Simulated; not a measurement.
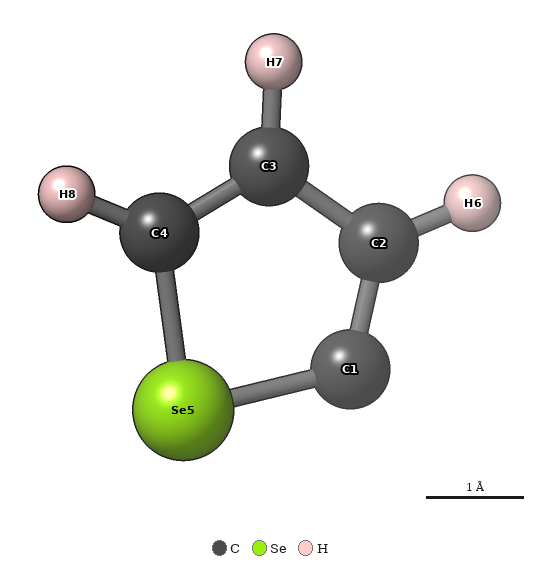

**Figure 1.** The starting structure (ball-and-stick view, seen at a tilt; atoms are numbered from 1 in the order of the input). Bond lengths as drawn: C–C 1.34 to 1.43 Å, C–H 1.08 Å and C–Se 1.84 to 1.87 Å.

# C4H3Se: molecular dynamics (part 1 of 2)

C4H3Se, multiplicity 2, computed with UKS BLYP/6-31G*.

The geometry comes from this level: PBE0-D4/def2-TZVP. Figures and captions count atoms from 1; the log counts them from 0 in places.

Log:
```
Functional definition: BLYP
  name "BLYP"
  cite "Becke, Phys. Rev. A 38, 3098 (1988) doi:10.1103/PhysRevA.38.3098"
  cite "Lee, Yang & Parr, Phys. Rev. B 37, 785 (1988) doi:10.1103/PhysRevB.37.785"
  parameter beta = 0.0042
  parameter a = 0.04918
  parameter b = 0.132
  parameter c = 0.2533
  parameter d = 0.349
  exchange = b88_x(beta = beta)
  correlation = lyp_c(a = a, b = b, c = c, d = d)
1148 factors; their error is unknown
mean field evaluation 1: about -69514.2191 eV, gradient 5.7e1 eV
mean field evaluation 2: about -69367.4616 eV, gradient 1.5e2 eV
mean field evaluation 4: about -69528.1960 eV, gradient 3.5e1 eV
mean field evaluation 8: about -69534.5350 eV, gradient 5.4e-1 eV
mean field evaluation 16: about -69534.4350 eV, gradient 1.7e-3 eV
mean field evaluation 32: about -69532.1814 eV, gradient 4.0e0 eV
mean field -69534.43501571 eV, -2555.3433546945 hartree, gradient 2.8e-5 eV, S^2 0.756990; 4 other end points of the search recorded, 0 dependent functions left out
the calculation of the forces begins
reference -69534.43529093 eV, -2555.3433648084 hartree; 31, 30 occupied and 70, 71 virtual orbitals, 1148 factors
md step     0: t =     0.00 fs  T =   500.0 K  F+E_penalty+E_count = -69534.43501571 eV  E_kin = 0.387780 eV  conserved = -69534.04723571 eV  (100 SCF iters)
these checks for a lower state are left out or cut short: starts, cluster_reference, orbital_swaps, neighbouring_geometries, increment
1148 factors; their error is unknown
mean field -69534.34916416 eV, -2555.3401997082 hartree, gradient 2.5e-5 eV, S^2 0.756909; 0 other end points of the search recorded, 0 dependent functions left out
[... from here on the field's lines of each further geometry are left out, up to the last ...]
md step     1: t =     1.00 fs  T =   397.5 K  F+E_penalty+E_count = -69534.34916416 eV  E_kin = 0.308305 eV  conserved = -69534.04085877 eV  (38 SCF iters)
md step     2: t =     2.00 fs  T =   250.7 K  F+E_penalty+E_count = -69534.22465210 eV  E_kin = 0.194431 eV  conserved = -69534.03022133 eV  (39 SCF iters)
md step     3: t =     3.00 fs  T =   226.8 K  F+E_penalty+E_count = -69534.20909239 eV  E_kin = 0.175887 eV  conserved = -69534.03320531 eV  (39 SCF iters)
md step     4: t =     4.00 fs  T =   291.1 K  F+E_penalty+E_count = -69534.26677089 eV  E_kin = 0.225728 eV  conserved = -69534.04104337 eV  (39 SCF iters)
md step     5: t =     5.00 fs  T =   309.3 K  F+E_penalty+E_count = -69534.28156892 eV  E_kin = 0.239875 eV  conserved = -69534.04169441 eV  (39 SCF iters)
md step     6: t =     6.00 fs  T =   248.7 K  F+E_penalty+E_count = -69534.23130287 eV  E_kin = 0.192901 eV  conserved = -69534.03840171 eV  (39 SCF iters)
md step     7: t =     7.00 fs  T =   169.3 K  F+E_penalty+E_count = -69534.16507328 eV  E_kin = 0.131268 eV  conserved = -69534.03380506 eV  (39 SCF iters)
md step     8: t =     8.00 fs  T =   160.9 K  F+E_penalty+E_count = -69534.15578730 eV  E_kin = 0.124785 eV  conserved = -69534.03100256 eV  (42 SCF iters)
md step     9: t =     9.00 fs  T =   264.4 K  F+E_penalty+E_count = -69534.24103832 eV  E_kin = 0.205063 eV  conserved = -69534.03597504 eV  (40 SCF iters)
md step    10: t =    10.00 fs  T =   389.0 K  F+E_penalty+E_count = -69534.34610550 eV  E_kin = 0.301698 eV  conserved = -69534.04440780 eV  (39 SCF iters)
md step    11: t =    11.00 fs  T =   394.7 K  F+E_penalty+E_count = -69534.35097097 eV  E_kin = 0.306137 eV  conserved = -69534.04483399 eV  (39 SCF iters)
md step    12: t =    12.00 fs  T =   284.4 K  F+E_penalty+E_count = -69534.25555248 eV  E_kin = 0.220564 eV  conserved = -69534.03498845 eV  (40 SCF iters)
md step    13: t =    13.00 fs  T =   220.8 K  F+E_penalty+E_count = -69534.20128729 eV  E_kin = 0.171212 eV  conserved = -69534.03007526 eV  (40 SCF iters)
md step    14: t =    14.00 fs  T =   283.7 K  F+E_penalty+E_count = -69534.25740255 eV  E_kin = 0.219992 eV  conserved = -69534.03741043 eV  (41 SCF iters)
md step    15: t =    15.00 fs  T =   363.5 K  F+E_penalty+E_count = -69534.32436510 eV  E_kin = 0.281951 eV  conserved = -69534.04241363 eV  (39 SCF iters)
md step    16: t =    16.00 fs  T =   359.1 K  F+E_penalty+E_count = -69534.31954213 eV  E_kin = 0.278489 eV  conserved = -69534.04105328 eV  (40 SCF iters)
md step    17: t =    17.00 fs  T =   283.1 K  F+E_penalty+E_count = -69534.25636981 eV  E_kin = 0.219583 eV  conserved = -69534.03678703 eV  (40 SCF iters)
md step    18: t =    18.00 fs  T =   220.5 K  F+E_penalty+E_count = -69534.20268380 eV  E_kin = 0.170985 eV  conserved = -69534.03169859 eV  (39 SCF iters)
md step    19: t =    19.00 fs  T =   260.0 K  F+E_penalty+E_count = -69534.23371735 eV  E_kin = 0.201667 eV  conserved = -69534.03204986 eV  (40 SCF iters)
the calculation of the forces begins
reference -69534.34089280 eV, -2555.3398957414 hartree; 31, 30 occupied and 70, 71 virtual orbitals, 1148 factors
1148 factors; their error is unknown
mean field evaluation 192: about -69534.0000 eV, gradient 9.0e0 eV
mean field -69534.34061472 eV, -2555.3398855219 hartree, gradient 1.7e-5 eV, S^2 0.756613; 5 other end points of the search recorded, 0 dependent functions left out
the calculation of the forces begins
reference -69534.34089280 eV, -2555.3398957414 hartree; 31, 30 occupied and 70, 71 virtual orbitals, 1148 factors
md step    20: t =    20.00 fs  T =   387.8 K  F+E_penalty+E_count = -69534.34061472 eV  E_kin = 0.300732 eV  conserved = -69534.03988251 eV  (104 SCF iters)
```

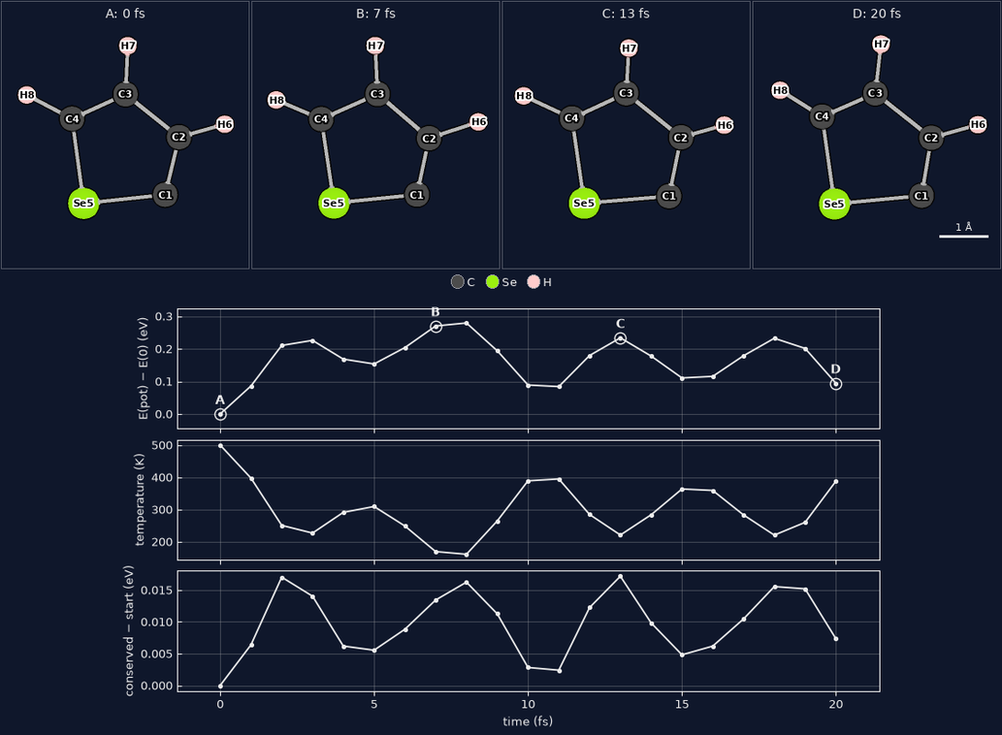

**Figure 2.** Frames of the molecular dynamics (ball-and-stick, seen at a tilt) above the curves, on which the letters mark them. The trajectory kept here has 21 frames over 20 fs. The temperature starts at 500 K, ranges from 161 to 500 K and averages 313 K over the second half. The potential energy ends 0.094 eV above its first value. The conserved quantity stays within 0.017 eV. After an unweighted best fit of the last frame on the first, the root-mean-square displacement is 0.07 Å, and C1 has moved furthest (0.13 Å).

```
Total energy: -69534.34089280 eV, -2555.3398957414 hartree
Atom 0 at    -0.847144     1.474880     0.270608 Å, force     0.953121    -1.015011    -0.288601 eV/Å
Atom 1 at     0.399491     0.977197     0.584911 Å, force     0.313692     0.158435     0.282600 eV/Å
Atom 2 at     0.602696    -0.432457     0.119023 Å, force     1.001023     1.595848     1.258821 eV/Å
Atom 3 at    -0.390769    -0.987111    -0.614386 Å, force    -0.129943     1.303071     0.226786 eV/Å
Atom 4 at    -1.805240     0.273091    -0.880982 Å, force    -0.559244     0.090101    -0.001232 eV/Å
Atom 5 at     1.184660     1.570907     1.163487 Å, force    -0.929814    -0.853351    -0.689119 eV/Å
Atom 6 at     1.532341    -0.948043     0.421569 Å, force    -0.349641     0.002284    -0.172728 eV/Å
Atom 7 at    -0.399217    -1.976923    -0.972295 Å, force    -0.299194    -1.281378    -0.616527 eV/Å
Dipole moment:     0.193139    -0.190859    -0.023675 e Å
```

Trajectory as extended XYZ (Å, eV, eV/Å), 21 frames, from step=0 to step=20:
```
8
Properties=species:S:1:pos:R:3:forces:R:3 step=0 time_fs=0.0 energy=-69534.43502 temperature=500.0
C    -0.8112    1.4215    0.1712   -0.3655   1.0534   0.2621
C     0.3682    0.9412    0.6008    0.5383   0.1589   0.3613
C     0.5939   -0.3973    0.1383    0.6164  -0.0979   0.2914
C    -0.3921   -0.9271   -0.6277    0.0034  -0.8084  -0.3512
Se   -1.8021    0.2724   -0.8681   -1.3537   0.0294  -0.7213
H     1.0675    1.4889    1.2192    0.2547   0.1665   0.2108
H     1.4941   -0.9478    0.3859    0.3159  -0.1737   0.0953
H    -0.4261   -1.9090   -1.0752   -0.0094  -0.3281  -0.1485
8
Properties=species:S:1:pos:R:3:forces:R:3 step=1 time_fs=1.0 energy=-69534.34916 temperature=397.5
C    -0.8106    1.4191    0.1763   -0.7422   1.1905   0.0939
C     0.3669    0.9452    0.5968   -0.1984  -0.8481  -0.4154
C     0.5957   -0.3935    0.1445   -0.2406  -0.1984  -0.3252
C    -0.3978   -0.9253   -0.6290    0.2256  -1.6493  -0.5526
Se   -1.8005    0.2719   -0.8682   -1.4397   0.1431  -0.6906
H     1.0420    1.4604    1.1946    1.3958   1.1056   1.2232
H     1.4865   -0.9406    0.3588    0.8357  -0.4363   0.3102
H    -0.4603   -1.9373   -1.0917    0.1638   0.6928   0.3565
8
Properties=species:S:1:pos:R:3:forces:R:3 step=2 time_fs=2.0 energy=-69534.22465 temperature=250.7
C    -0.8107    1.4176    0.1816   -1.0728   1.2983  -0.0581
C     0.3654    0.9486    0.5926   -0.5532  -1.4765  -0.8366
C     0.5973   -0.3898    0.1504   -0.7829  -0.4592  -0.8232
C    -0.4034   -0.9249   -0.6306    0.4262  -2.1046  -0.5862
Se   -1.7991    0.2715   -0.8683   -1.5142   0.2491  -0.6571
H     1.0298    1.4425    1.1816    2.1039   1.6832   1.8541
H     1.4868   -0.9375    0.3348    1.0567  -0.5197   0.4253
H    -0.4929   -1.9589   -1.1047    0.3363   1.3294   0.6818
8
Properties=species:S:1:pos:R:3:forces:R:3 step=3 time_fs=3.0 energy=-69534.20909 temperature=226.8
C    -0.8116    1.4172    0.1868   -1.3393   1.3730  -0.1846
C     0.3635    0.9507    0.5876    0.0686  -1.2835  -0.3638
C     0.5983   -0.3865    0.1557   -0.8581  -0.9455  -1.1809
C    -0.4086   -0.9262   -0.6328    0.6174  -2.1512  -0.4520
Se   -1.7979    0.2711   -0.8686   -1.5765   0.3435  -0.6236
H     1.0377    1.4407    1.1864    1.7624   1.4668   1.5541
H     1.4973   -0.9394    0.3148    0.8492  -0.3505   0.4396
H    -0.5222   -1.9678   -1.1113    0.4763   1.5474   0.8112
8
Properties=species:S:1:pos:R:3:forces:R:3 step=4 time_fs=4.0 energy=-69534.26677 temperature=291.1
C    -0.8136    1.4179    0.1919   -1.4987   1.3978  -0.2702
C     0.3616    0.9518    0.5824    1.3157  -0.5276   0.7103
C     0.5986   -0.3839    0.1600   -0.5769  -1.5474  -1.4261
C    -0.4133   -0.9293   -0.6353    0.8102  -1.8101  -0.1668
Se   -1.7969    0.2707   -0.8689   -1.6231   0.4244  -0.5904
H     1.0625    1.4530    1.2061    0.6765   0.7100   0.5881
H     1.5159   -0.9446    0.2989    0.3341  -0.0119   0.4012
H    -0.5470   -1.9619   -1.1100    0.5623   1.3646   0.7538
8
Properties=species:S:1:pos:R:3:forces:R:3 step=5 time_fs=5.0 energy=-69534.28157 temperature=309.3
C    -0.8168    1.4197    0.1968   -1.4983   1.3491  -0.3004
C     0.3608    0.9526    0.5777    2.3806   0.2352   1.6896
C     0.5984   -0.3826    0.1632   -0.1884  -2.0659  -1.5899
C    -0.4174   -0.9337   -0.6379    1.0194  -1.0751   0.2678
Se   -1.7961    0.2704   -0.8693   -1.6498   0.4908  -0.5564
H     1.0938    1.4720    1.2314   -0.3985  -0.0438  -0.3761
H     1.5376   -0.9500    0.2870   -0.2390   0.3340   0.3577
H    -0.5665   -1.9430   -1.1016    0.5739   0.7757   0.5078
8
Properties=species:S:1:pos:R:3:forces:R:3 step=6 time_fs=6.0 energy=-69534.23130 temperature=248.7
C    -0.8212    1.4226    0.2014   -1.3131   1.2131  -0.2731
C     0.3619    0.9534    0.5744    2.8813   0.7459   2.2424
C     0.5981   -0.3830    0.1651    0.1123  -2.3500  -1.6824
C    -0.4206   -0.9391   -0.6404    1.2547   0.0273   0.8359
Se   -1.7954    0.2701   -0.8698   -1.6549   0.5403  -0.5217
H     1.1213    1.4907    1.2531   -1.0993  -0.5482  -1.0148
H     1.5571   -0.9521    0.2784   -0.6765   0.5661   0.3289
H    -0.5804   -1.9166   -1.0883    0.4955  -0.1945   0.0848
```

The run behind this (8 atoms in its input) took 31 s of wall time on 4 threads of Arm Neoverse V2. Launch command: `dft run in.yaml --threads 4 --pin off --events-out ev --progress --plain --max-ram 10444MiB`. The host was shared with other jobs. The program was a development build.
